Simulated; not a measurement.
# CdS: band gap by functional

Hawleyite (CdS) (space group F4̄3m, No. 216), with a = 5.833 Å. Every run used the same cell, in the unnamed code. The run uses the measured cell.

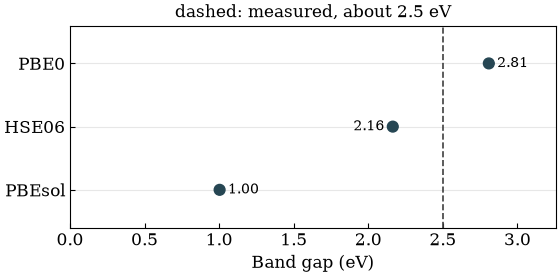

PBEsol gives the smallest gap, 1.00 eV, and PBE0 the largest, 2.81 eV. Beside the measured gap of about 2.5 eV, PBEsol lies 60 % too low and PBE0 12 % too high. All place the band edges at Γ, so the gap is direct. CdS usually takes another structure.

Unless a measurement is named, the values are calculated.

Wall times in the study that this comes from, which may hold more runs than are used here (unnamed code, PBEsol, CdS, 2 atoms, cutoff 420 eV), all on 4 threads of Arm Neoverse V1, shared host:

| run | k-mesh | dense mesh | wall time |
| --- | --- | --- | --- |
| SCF | 6×6×6 | – | 0.51 s |
| SCF | 8×8×8 | – | 0.86 s |
| SCF, dense-mesh levels and bands, from a saved state | 8×8×8 | 14×14×14 | 2.7 s |
| SCF and states at listed k-points, from a saved state | 8×8×8 | – | 2.3 s |
